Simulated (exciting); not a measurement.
# The Na K absorption edge of NaI, electron and core hole interacting

NaI, cubic, space group Fm3̄m (No. 225), a = 6.473 Å. The absorbing Na atom has six I at 3.24 Å as nearest neighbours. The all-electron program exciting solved the Bethe–Salpeter equation for the Na K edge on PBEsol bands, with 25 empty bands on 4 × 4 × 4 k-points and a Lorentzian half width of 0.45 eV. One curve leaves out the interaction between the excited electron and the core hole.

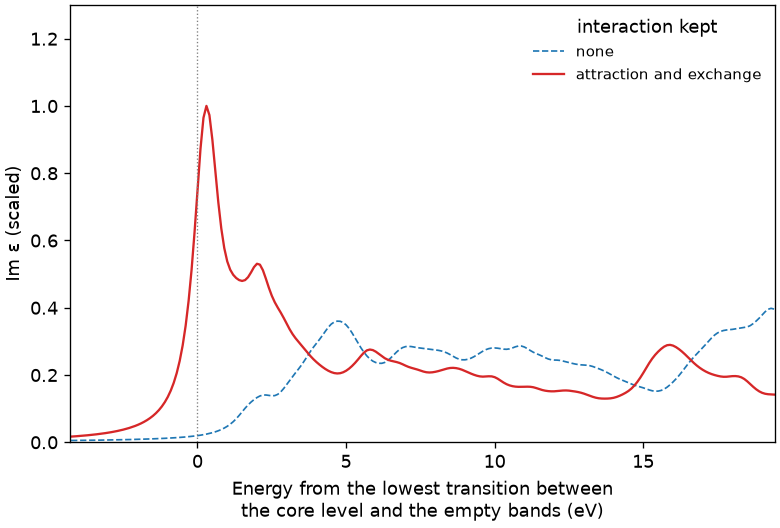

In the range drawn the curve without any interaction is highest at the end of the range, the one with the full interaction at 0.3 eV. Of the absorption drawn, the part below 3 eV rises from 7 to 40 %: the attraction between the electron and the hole moves weight down. The first bright line lies 0.2 eV below the plot's zero, too little on such a mesh to tell whether the core hole binds the electron. On 64 k-points such energies aren't converged. With 64 k-points the small features at higher energy aren't all real.

Values given without a source come from calculations.

Measured cost of this study's runs, whether or not they are used above (exciting, PBEsol, LAPW, NaI, 2 atoms, k-mesh 4×4×4), on shared hosts:

| run | empty bands | hardware | runs | wall time |
| --- | --- | --- | --- | --- |
| SCF | – | 4 MPI ranks of Arm Neoverse V1 | 2 | 16 s each |
| core-level BSE | 25 | 4 MPI ranks of Arm Neoverse V1 | 1 | 9.4 min |
| independent-particle core spectrum, from stored matrix elements | 25 | 4 threads of Arm Neoverse V1 | 1 | 1.5 s |

Each time is that of one step. Some steps read the files of earlier runs, which need not all be listed here.
